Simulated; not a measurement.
## Geometry relaxation of CrC$_{2}$ (part 1 of 2)

System: CrC$_{2}$ (3 atoms in the cell).
Method: DFT PBEsol, scalar-relativistic, plane waves, PAW, no spin polarisation.

The structure was made by swapping elements on the sites of another compound; it need not be a known phase. It belongs to a series of runs on one base structure; here: Ge -> C, W -> Cr on all its sites, cell and atoms relaxed. Figures and captions count atoms from 1; the log counts them from 0 in places.

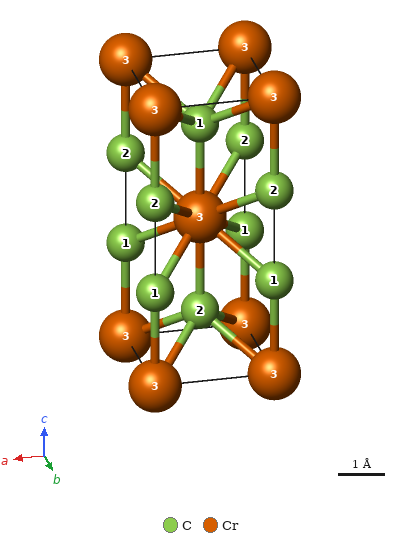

**Figure 1.** The input geometry (ball-and-stick view of the cell 2 times as large as that of the calculation, set on its symmetry axes, seen at an oblique angle; atoms are numbered from 1 in the order of the input). An atom can appear more than once, as a periodic image.

**The input**
```yaml
crystal:
  lattice:
    - [-1.3369625937, 1.3369625937, 3.3131778469]
    - [1.3369625937, -1.3369625937, 3.3131778469]
    - [1.3369625937, 1.3369625937, -3.3131778469]
  atoms:
    - { symbol: C, position: [0.3372308675, 0.3372308675, 0.0] }
    - { symbol: C, position: [0.6627691325, 0.6627691325, 0.0] }
    - { symbol: Cr, position: [0.0, 0.0, 0.0] }
basis:
  ecutwfc: 420
kpoints:
  mp_grid: { grid: [10, 10, 10] }
hamiltonian:
  xc: pbesol
scf:
  occupations: { method: gaussian, width: 0.1 }
output:
  forces: true
  stress: true
  eigenvalues: true
relax:
  adjacent_minimum: "off"
  f_tol: 0.05
  max_steps: 60
  cell: { stress_tol: 0.5 }
```

Run as:
```bash
dft run input.yaml --threads 1 --pin off --max-ram 2560MiB --backend cpu --events-out ev --progress --plain --runs-dir out
```

**Log**
```
basis.fft_grid_basis auto: the FFT boxes are laid along the combinations [[1, 0, 1], [0, 1, 1], [0, 0, 1]] of the cell's own vectors, 2.674, 2.674 and 3.815 Å long. The dense box has 18×18×27 points. Along the cell's own vectors, as sized, it would have 27×27×27, 2.25 times as many. Of the 16 symmetry operations that the crystal satisfies within crystal.symmetry.tolerance (time reversal apart; of a slab, those that keep its plane) the dense box along the cell's own vectors carries 16, and the one as laid loses 12 of those. basis.fft_grid_basis: typed keeps the cell's own vectors: state it where this run's energies or levels are differenced outside the engine with another run's, or held beside a run that keeps those vectors.
Engine: dft, aarch64-unknown-linux-gnu
Pseudopotentials: kind: paw
Pseudopotential: C, paw, valence charge 4, recommended cutoff 420 eV (normal), C.paw
Pseudopotential: Cr, paw, valence charge 14, recommended cutoff 420 eV (normal), Cr.paw
Functional definition: PBEsol
  exchange = pbesol_x
  correlation = pbesol_c
Crystal: 3 atoms, lattice volume = 23.689 Å³
Basis set: ecut = 420 eV, 447 PW (Γ), FFT grids on a1+a3, a2+a3, a3, exchange–correlation on 36×36×54 points (8 copies of the dense FFT grid, shifted against one another)
Bands: 15, of which v1, the nominal top of the filled ones, is band 11 counted from 1 (10 counted from 0)
Symmetry: 16 space group operations
Space group: I4/mmm (ITA 139), of the structure as read, at distance tolerance 2.9e-5 Å
k-points: 102 of 1000
Non-local potential: C, projectors of the file, l = 0: 2, l = 1: 2, l = 2: 1
Non-local potential: Cr, projectors of the file, l = 0: 3, l = 1: 2, l = 2: 3, l = 3: 1
PAW form: soft (Blöchl's): semilocal exchange-correlation on the pseudo side does not see the compensation charge
PAW frozen core: C, regenerated for the run's functional, and the local potential with it (the file was generated under x = pbe(κ = 0.804, μ = 0.2195149727645171), c = pbe(β = 0.06672455060314922))
PAW frozen core: Cr, regenerated for the run's functional, and the local potential with it (the file was generated under x = pbe(κ = 0.804, μ = 0.2195149727645171), c = pbe(β = 0.06672455060314922))
PAW one-centre angular grid: C, 110 points (default); XC on 64 Gauss nodes
PAW one-centre angular grid: Cr, 590 points (default); XC on 64 Gauss nodes
Initial density: superposition of atomic densities (neutral atoms: chi_scale 0, normalization atom), corrected by the library's trained network
Initial wavefunctions: pseudopotential atomic-orbital guess
Functional: x = pbesol(κ = 0.804, μ = 0.12345679012345678), c = pbesol(β = 0.046)
SCF iter   1: F=—  HF=-3838.886187 eV  |F-HF|=—  |Δ(HF+E_count)|=         —  Δρ=2.94e-2  dr2=2.69e-1  ethr=1.77e-3  ⟨swp⟩=4.8  Hψ=6353  notcnv=0
preconditioner: auto → Kerker (q_TF=auto, 2.695 Å⁻¹)  [metal: Δε(μ)=0.014 eV  Ē_g=7.865 eV  σ=0.100 eV  W_gap=0.08  n_scr=10 (ndim 8)  ℏωp=28.5 eV  f_vac=0.000  D(μ)=1.58/eV (n_scr^D=14)]
SCF iter   2: F=—  HF=-3838.860256 eV  |F-HF|=—  |Δ(HF+E_count)|=   2.59e-2  Δρ=1.22e-2  dr2=4.86e-2  ethr=1.22e-3  ⟨swp⟩=1.0  Hψ=2347  notcnv=0
SCF iter   3: F=—  HF=-3838.853237 eV  |F-HF|=—  |Δ(HF+E_count)|=   7.02e-3  Δρ=1.74e-3  dr2=9.62e-4  ethr=2.21e-4  ⟨swp⟩=2.3  Hψ=2237  notcnv=0
SCF iter   4: F=—  HF=-3838.853143 eV  |F-HF|=—  |Δ(HF+E_count)|=   9.43e-5  Δρ=5.75e-4  dr2=5.18e-5  ethr=4.37e-6  ⟨swp⟩=2.1  Hψ=1907  notcnv=0
SCF iter   5: F=—  HF=-3838.853141 eV  |F-HF|=—  |Δ(HF+E_count)|=   1.74e-6  Δρ=1.06e-4  dr2=3.55e-6  ethr=2.35e-7  ⟨swp⟩=2.5  Hψ=2136  notcnv=0
SCF iter   6: F=-3838.853140 eV  HF=-3838.853141 eV  |F-HF|=7.37e-8  |Δ(HF+E_count)|=   5.46e-7  Δρ=2.02e-5  dr2=9.42e-8  ethr=4.55e-10  ⟨swp⟩=3.1  Hψ=5735  notcnv=0
SCF 1 converged in 6 iterations: F = -3838.853140 eV  dr2 = 9.42e-8
  greatest PAW one-centre occupation: 1.000 electrons in one spin orbital (limit 2), on the Cr atom at site 2 (counted from 0), in its partial waves of l = 0
relax step   1: F+E_penalty+E_count = -3838.85314046 eV  Δ(F+E_penalty+E_count) = +0.000e0 eV  max|allowed force component| = 3.840e-1 eV/Å  Δτ_max = 0.0000 Å  P = -35.037 GPa  Ω = 23.689 Å³  (6 SCF iters, dr2 threshold 1.00e-7 eV, accepted)
Crystal: 3 atoms, lattice volume = 21.908 Å³
Initial density: handed on by an earlier stage of this run
Initial wavefunctions: those handed on with the density
iter 1 solved again at ethr=9.45e-4 eV; its pass at ethr=3.10e-3 eV (dr2=2.08e-1 eV) is discarded
SCF iter   1: F=—  HF=-3839.191301 eV  |F-HF|=—  |Δ(HF+E_count)|=         —  Δρ=2.79e-2  dr2=2.09e-1  ethr=9.45e-4  ⟨swp⟩=1.0  Hψ=9876  notcnv=0
preconditioner: auto → Kerker (q_TF=auto, 2.730 Å⁻¹)  [metal: Δε(μ)=0.012 eV  Ē_g=8.583 eV  σ=0.100 eV  W_gap=0.07  n_scr=10 (ndim 8)  ℏωp=29.7 eV  f_vac=0.000  D(μ)=1.55/eV (n_scr^D=14)]
SCF iter   2: F=—  HF=-3839.172019 eV  |F-HF|=—  |Δ(HF+E_count)|=   1.93e-2  Δρ=9.24e-3  dr2=2.51e-2  ethr=9.45e-4  ⟨swp⟩=2.0  Hψ=1949  notcnv=0
SCF iter   3: F=—  HF=-3839.168942 eV  |F-HF|=—  |Δ(HF+E_count)|=   3.08e-3  Δρ=1.79e-3  dr2=7.28e-4  ethr=1.14e-4  ⟨swp⟩=2.0  Hψ=1836  notcnv=0
SCF iter   4: F=—  HF=-3839.168929 eV  |F-HF|=—  |Δ(HF+E_count)|=   1.25e-5  Δρ=6.13e-4  dr2=5.61e-5  ethr=3.31e-6  ⟨swp⟩=2.1  Hψ=1998  notcnv=0
SCF iter   5: F=—  HF=-3839.168897 eV  |F-HF|=—  |Δ(HF+E_count)|=   3.22e-5  Δρ=8.40e-5  dr2=1.72e-6  ethr=2.55e-7  ⟨swp⟩=2.0  Hψ=1756  notcnv=0
SCF iter   6: F=-3839.168897 eV  HF=-3839.168897 eV  |F-HF|=1.05e-7  |Δ(HF+E_count)|=   2.54e-7  Δρ=2.27e-5  dr2=1.26e-7  ethr=1.36e-9  ⟨swp⟩=5.0  Hψ=6444  notcnv=0
SCF 2 converged in 6 iterations: F = -3839.168897 eV  dr2 = 1.26e-7
relax step   2: F+E_penalty+E_count = -3839.16889669 eV  Δ(F+E_penalty+E_count) = -3.158e-1 eV  max|allowed force component| = 3.150e-1 eV/Å  Δτ_max = 0.0004 Å  P = -15.765 GPa  Ω = 21.908 Å³  energy of the carried Pulay correction = +4.612e-3 eV  (6 SCF iters, dr2 threshold 3.00e-7 eV, accepted)
Crystal: 3 atoms, lattice volume = 20.620 Å³
Basis set: ecut = 420 eV, 399 PW (Γ), FFT grids on a1+a3, a2+a3, a3, exchange–correlation on 36×36×54 points (8 copies of the dense FFT grid, shifted against one another)
iter 1 solved again at ethr=5.40e-4 eV; its pass at ethr=3.10e-3 eV (dr2=1.19e-1 eV) is discarded
SCF iter   1: F=—  HF=-3839.248695 eV  |F-HF|=—  |Δ(HF+E_count)|=         —  Δρ=2.17e-2  dr2=1.20e-1  ethr=5.40e-4  ⟨swp⟩=1.0  Hψ=9913  notcnv=0
preconditioner: auto → Kerker (q_TF=auto, 2.758 Å⁻¹)  [metal: Δε(μ)=0.065 eV  Ē_g=9.087 eV  σ=0.100 eV  W_gap=0.35  n_scr=10 (ndim 8)  ℏωp=30.6 eV  f_vac=0.000  D(μ)=0.74/eV (n_scr^D=2)]
SCF iter   2: F=—  HF=-3839.236621 eV  |F-HF|=—  |Δ(HF+E_count)|=   1.21e-2  Δρ=7.94e-3  dr2=1.72e-2  ethr=5.40e-4  ⟨swp⟩=1.7  Hψ=1691  notcnv=0
SCF iter   3: F=—  HF=-3839.233982 eV  |F-HF|=—  |Δ(HF+E_count)|=   2.64e-3  Δρ=1.57e-3  dr2=6.75e-4  ethr=7.82e-5  ⟨swp⟩=2.1  Hψ=1881  notcnv=0
SCF iter   4: F=—  HF=-3839.233893 eV  |F-HF|=—  |Δ(HF+E_count)|=   8.84e-5  Δρ=5.44e-4  dr2=4.43e-5  ethr=3.07e-6  ⟨swp⟩=2.1  Hψ=1975  notcnv=0
SCF iter   5: F=—  HF=-3839.233869 eV  |F-HF|=—  |Δ(HF+E_count)|=   2.49e-5  Δρ=8.06e-5  dr2=1.61e-6  ethr=2.01e-7  ⟨swp⟩=2.4  Hψ=1999  notcnv=0
SCF iter   6: F=-3839.233868 eV  HF=-3839.233868 eV  |F-HF|=5.74e-8  |Δ(HF+E_count)|=   3.35e-7  Δρ=1.76e-5  dr2=7.06e-8  ethr=1.36e-9  ⟨swp⟩=5.1  Hψ=6833  notcnv=0
SCF 3 converged in 6 iterations: F = -3839.233868 eV  dr2 = 7.06e-8
relax step   3: F+E_penalty+E_count = -3839.23386814 eV  Δ(F+E_penalty+E_count) = -6.497e-2 eV  max|allowed force component| = 3.848e-1 eV/Å  Δτ_max = 0.0073 Å  P = +5.169 GPa  Ω = 20.620 Å³  energy of the carried Pulay correction = +8.178e-3 eV  (6 SCF iters, dr2 threshold 3.00e-7 eV, accepted)
Crystal: 3 atoms, lattice volume = 20.877 Å³
Basis set: ecut = 420 eV, 415 PW (Γ), FFT grids on a1+a3, a2+a3, a3, exchange–correlation on 36×36×54 points (8 copies of the dense FFT grid, shifted against one another)
iter 1 solved again at ethr=1.08e-5 eV; its pass at ethr=3.10e-3 eV (dr2=2.38e-3 eV) is discarded
SCF iter   1: F=—  HF=-3839.245353 eV  |F-HF|=—  |Δ(HF+E_count)|=         —  Δρ=3.39e-3  dr2=2.43e-3  ethr=1.08e-5  ⟨swp⟩=1.1  Hψ=8460  notcnv=0
preconditioner: auto → Kerker (q_TF=auto, 2.752 Å⁻¹)  [metal: Δε(μ)=0.023 eV  Ē_g=8.932 eV  σ=0.100 eV  W_gap=0.13  n_scr=10 (ndim 8)  ℏωp=30.4 eV  f_vac=0.000  D(μ)=0.62/eV (n_scr^D=2)]
SCF iter   2: F=—  HF=-3839.245112 eV  |F-HF|=—  |Δ(HF+E_count)|=   2.40e-4  Δρ=1.37e-3  dr2=3.53e-4  ethr=1.08e-5  ⟨swp⟩=1.2  Hψ=1558  notcnv=0
SCF iter   3: F=—  HF=-3839.245071 eV  |F-HF|=—  |Δ(HF+E_count)|=   4.16e-5  Δρ=2.77e-4  dr2=1.15e-5  ethr=1.61e-6  ⟨swp⟩=2.0  Hψ=1772  notcnv=0
SCF iter   4: F=—  HF=-3839.245060 eV  |F-HF|=—  |Δ(HF+E_count)|=   1.04e-5  Δρ=8.42e-5  dr2=1.19e-6  ethr=5.25e-8  ⟨swp⟩=2.1  Hψ=1963  notcnv=0
iter 5 did not close the SCF: its close was put off for the readings that it lacked (scf_convergence_deferred on its scf_iter line)
SCF iter   5: F=-3839.245060 eV  HF=-3839.245060 eV  |F-HF|=2.41e-9  |Δ(HF+E_count)|=   1.34e-7  Δρ=1.28e-5  dr2=2.00e-8  ethr=5.40e-9  ⟨swp⟩=2.1  Hψ=1789  notcnv=0
SCF iter   6: F=-3839.245060 eV  HF=-3839.245060 eV  |F-HF|=1.14e-9  |Δ(HF+E_count)|=  4.09e-10  Δρ=3.92e-6  dr2=1.83e-9  ethr=9.09e-11  ⟨swp⟩=1.2  Hψ=4683  notcnv=0
SCF 4 converged in 6 iterations: F = -3839.245060 eV  dr2 = 1.83e-9
relax step   4: F+E_penalty+E_count = -3839.24506030 eV  Δ(F+E_penalty+E_count) = -1.119e-2 eV  max|allowed force component| = 2.734e-1 eV/Å  Δτ_max = 0.0117 Å  P = +1.066 GPa  Ω = 20.877 Å³  energy of the carried Pulay correction = +7.450e-3 eV  (6 SCF iters, dr2 threshold 3.00e-7 eV, accepted)
Crystal: 3 atoms, lattice volume = 21.097 Å³
iter 1 solved again at ethr=2.52e-5 eV; its pass at ethr=3.10e-3 eV (dr2=5.54e-3 eV) is discarded
SCF iter   1: F=—  HF=-3839.260027 eV  |F-HF|=—  |Δ(HF+E_count)|=         —  Δρ=6.41e-3  dr2=6.25e-3  ethr=2.52e-5  ⟨swp⟩=1.0  Hψ=9757  notcnv=0
preconditioner: auto → Kerker (q_TF=auto, 2.747 Å⁻¹)  [metal: Δε(μ)=0.014 eV  Ē_g=8.860 eV  σ=0.100 eV  W_gap=0.08  n_scr=10 (ndim 8)  ℏωp=30.2 eV  f_vac=0.000  D(μ)=0.66/eV (n_scr^D=2)]
SCF iter   2: F=—  HF=-3839.258477 eV  |F-HF|=—  |Δ(HF+E_count)|=   1.55e-3  Δρ=3.20e-3  dr2=1.92e-3  ethr=2.52e-5  ⟨swp⟩=1.2  Hψ=1550  notcnv=0
SCF iter   3: F=—  HF=-3839.257872 eV  |F-HF|=—  |Δ(HF+E_count)|=   6.05e-4  Δρ=5.06e-4  dr2=9.52e-5  ethr=8.70e-6  ⟨swp⟩=2.5  Hψ=2183  notcnv=0
SCF iter   4: F=—  HF=-3839.257832 eV  |F-HF|=—  |Δ(HF+E_count)|=   3.96e-5  Δρ=2.05e-4  dr2=5.64e-6  ethr=4.33e-7  ⟨swp⟩=2.0  Hψ=2090  notcnv=0
SCF iter   5: F=—  HF=-3839.257831 eV  |F-HF|=—  |Δ(HF+E_count)|=   8.66e-7  Δρ=6.08e-5  dr2=6.70e-7  ethr=2.57e-8  ⟨swp⟩=2.7  Hψ=2447  notcnv=0
SCF iter   6: F=-3839.257831 eV  HF=-3839.257831 eV  |F-HF|=7.75e-9  |Δ(HF+E_count)|=   1.37e-7  Δρ=8.53e-6  dr2=1.48e-8  ethr=1.36e-9  ⟨swp⟩=5.0  Hψ=6269  notcnv=0
SCF 5 converged in 6 iterations: F = -3839.257831 eV  dr2 = 1.48e-8
relax step   5: F+E_penalty+E_count = -3839.25783094 eV  Δ(F+E_penalty+E_count) = -1.277e-2 eV  max|allowed force component| = 8.422e-2 eV/Å  Δτ_max = 0.0311 Å  P = -0.731 GPa  Ω = 21.097 Å³  energy of the carried Pulay correction = +6.832e-3 eV  (6 SCF iters, dr2 threshold 3.00e-7 eV, accepted)
Crystal: 3 atoms, lattice volume = 21.087 Å³
iter 1 solved again at ethr=8.23e-6 eV; its pass at ethr=3.10e-3 eV (dr2=1.81e-3 eV) is discarded
SCF iter   1: F=—  HF=-3839.259670 eV  |F-HF|=—  |Δ(HF+E_count)|=         —  Δρ=2.70e-3  dr2=1.68e-3  ethr=8.23e-6  ⟨swp⟩=1.1  Hψ=8329  notcnv=0
preconditioner: auto → Kerker (q_TF=auto, 2.748 Å⁻¹)  [metal: Δε(μ)=0.025 eV  Ē_g=8.862 eV  σ=0.100 eV  W_gap=0.14  n_scr=10 (ndim 8)  ℏωp=30.3 eV  f_vac=0.000  D(μ)=0.67/eV (n_scr^D=2)]
SCF iter   2: F=—  HF=-3839.259408 eV  |F-HF|=—  |Δ(HF+E_count)|=   2.62e-4  Δρ=1.23e-3  dr2=3.87e-4  ethr=7.64e-6  ⟨swp⟩=1.2  Hψ=1548  notcnv=0
SCF iter   3: F=—  HF=-3839.259306 eV  |F-HF|=—  |Δ(HF+E_count)|=   1.02e-4  Δρ=2.26e-4  dr2=1.92e-5  ethr=1.76e-6  ⟨swp⟩=2.2  Hψ=2089  notcnv=0
SCF iter   4: F=—  HF=-3839.259309 eV  |F-HF|=—  |Δ(HF+E_count)|=   3.35e-6  Δρ=9.26e-5  dr2=1.37e-6  ethr=8.72e-8  ⟨swp⟩=2.1  Hψ=2018  notcnv=0
iter 5 did not close the SCF: its close was put off for the readings that it lacked (scf_convergence_deferred on its scf_iter line)
SCF iter   5: F=-3839.259309 eV  HF=-3839.259309 eV  |F-HF|=2.19e-8  |Δ(HF+E_count)|=   3.39e-7  Δρ=1.79e-5  dr2=4.53e-8  ethr=6.24e-9  ⟨swp⟩=2.5  Hψ=2238  notcnv=0
SCF iter   6: F=-3839.259309 eV  HF=-3839.259309 eV  |F-HF|=4.72e-9  |Δ(HF+E_count)|=   1.09e-8  Δρ=5.67e-6  dr2=6.54e-9  ethr=2.06e-10  ⟨swp⟩=1.3  Hψ=4773  notcnv=0
the search or the solves at the SCF's close seem to have found levels that the self-consistency loop had missed (the run counts 1). By its estimate they hold under 1e-12 electrons; where the run keeps them, the occupations were computed again with them
SCF 6 converged in 6 iterations: F = -3839.259309 eV  dr2 = 6.54e-9
relax step   6: F+E_penalty+E_count = -3839.25930872 eV  Δ(F+E_penalty+E_count) = -1.478e-3 eV  max|allowed force component| = 3.972e-2 eV/Å  Δτ_max = 0.0077 Å  P = -0.011 GPa  Ω = 21.087 Å³  energy of the carried Pulay correction = +6.859e-3 eV  (6 SCF iters, dr2 threshold 3.00e-7 eV, accepted)
Crystal: 3 atoms, lattice volume = 21.116 Å³
iter 1 solved again at ethr=4.84e-6 eV; its pass at ethr=3.10e-3 eV (dr2=1.07e-3 eV) is discarded
```

Timing: the PBEsol cell relaxation behind this (3 atoms in its input) took 23 s of wall time on one thread of Arm Neoverse V1, with a peak memory of 0.33 GiB. The host was shared, and the program was a development build.
